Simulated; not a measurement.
# C on the Mg site in MgO: how the atoms around it move

C on the Mg site in MgO, a crystal with space group Fm3̄m: neutral, in a supercell of 54 atoms. The atoms were relaxed with r²SCAN.

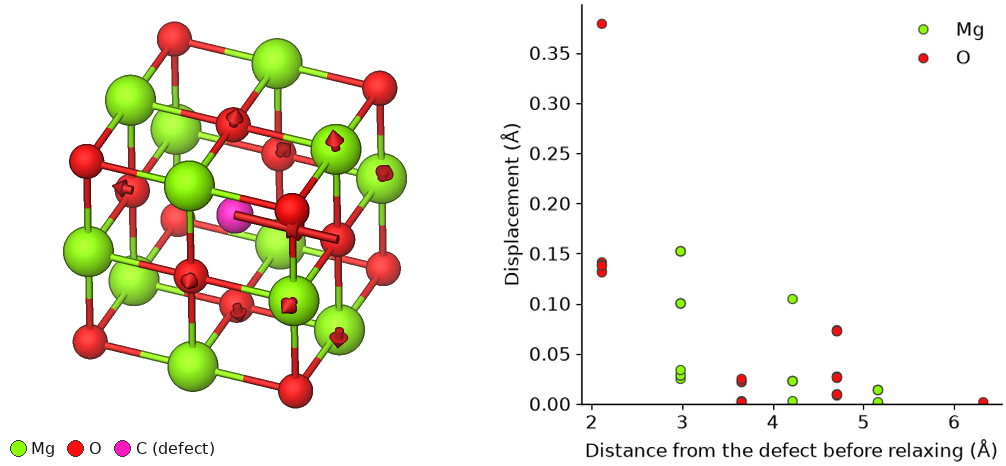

Left: the surroundings of the defect before relaxing, with arrows 3 times as long as the displacements. Right: how far each other atom moves.

The nearest neighbours of the C atom are six O. Some of them move toward it and others away: O from 2.10 Å to 1.24–2.73 Å. Four Mg from farther out come as near as that, 2.76–2.78 Å away. C itself leaves the site's centre by 0.48 Å. The largest displacement of another atom is 0.38 Å; beyond 4.5 Å, half the shortest distance between a defect and its periodic image, no atom moves by more than 0.08 Å.

The run (relaxation of atoms, r2SCAN, Mg26CO27, 54 atoms, k-mesh 1×1×1, cutoff 500 eV) took 3.2 min on 4 threads of Arm Neoverse V1, shared host.
